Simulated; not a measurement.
System: SrZn$_{2}$Sn$_{2}$.

Space group P2_1/m. The cell comes from a database of computed structures, not from a measurement.

```xyz
10
Lattice="4.6429 0.0000 0.0000 0.0000 4.6180 0.0000 -0.1512 0.0000 11.3300" Properties=species:S:1:pos:R:3 pbc="T T T"
Sr    1.0999    3.4635    8.5810
Sr    3.3919    1.1545    2.7490
Zn    1.1246    3.4635    4.0917
Zn    3.3672    1.1545    7.2383
Zn    3.3377    3.4635    0.0032
Zn    1.1541    1.1545   11.3268
Sn    0.9936    3.4635    1.4697
Sn    3.4981    1.1545    9.8603
Sn    3.4288    3.4635    5.6617
Sn    1.0629    1.1545    5.6683
```

These are results of DFT PBEsol, scalar-relativistic, plane waves, PAW, not measurements.

What will a map of ρ − Σ ρ(atoms) show?

Sn–Zn (2.63 Å): Δρ is +0.07 e/Å³ at the midpoint.
- Zn–Zn (3.08 Å): Δρ is +0.014 e/Å³ at the midpoint.
- Sn–Sn (3.24 Å): Δρ is +0.015 e/Å³ at the midpoint.
- Sr–Zn (3.45 Å): Δρ is −0.005 e/Å³ at the midpoint.
- Over the whole cell, outside the masked cores, the largest gain, 0.07 e/Å³, lies 1.3 Å from a zinc nucleus and 1.4 Å from a tin one, and the largest loss lies at the edge of the masked core of Zn.
- In all about 0.17 e an atom is rearranged against the free atoms.
- Bader charges: Sr +1.33, Zn −0.24 to −0.10 and Sn −0.64 to −0.35 e. Among metals such charges hang on how the charge between the atoms is shared out.

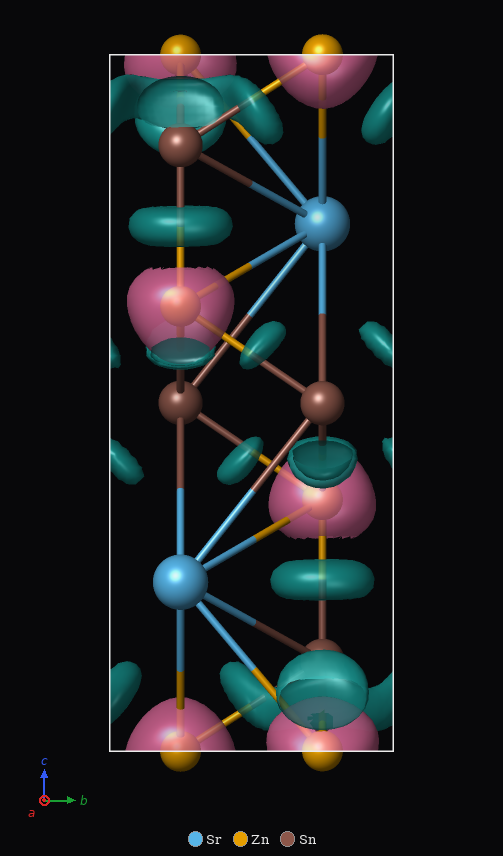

Computed deformation density: teal surfaces at +0.03 and pink ones at −0.03 e/Å³, in the conventional cell seen along the a axis (the regions close to the nuclei are left out).

Cores are masked to 1.0 Å (Sr), 0.8 Å (Zn) and 0.9 Å (Sn).

Core electrons are frozen (PAW), so the fields are smoothed inside the atomic spheres.

The run behind this (10 atoms in its input) took 4 min of wall time on 2 threads of Arm Neoverse N1, with a peak memory of 1.5 GiB. Command: `dft run input.yaml --threads 2 --pin off --max-ram 4096MiB --backend cpu --events-out ev --progress --plain --runs-dir out`. The host was shared with other jobs. The program was a development build.
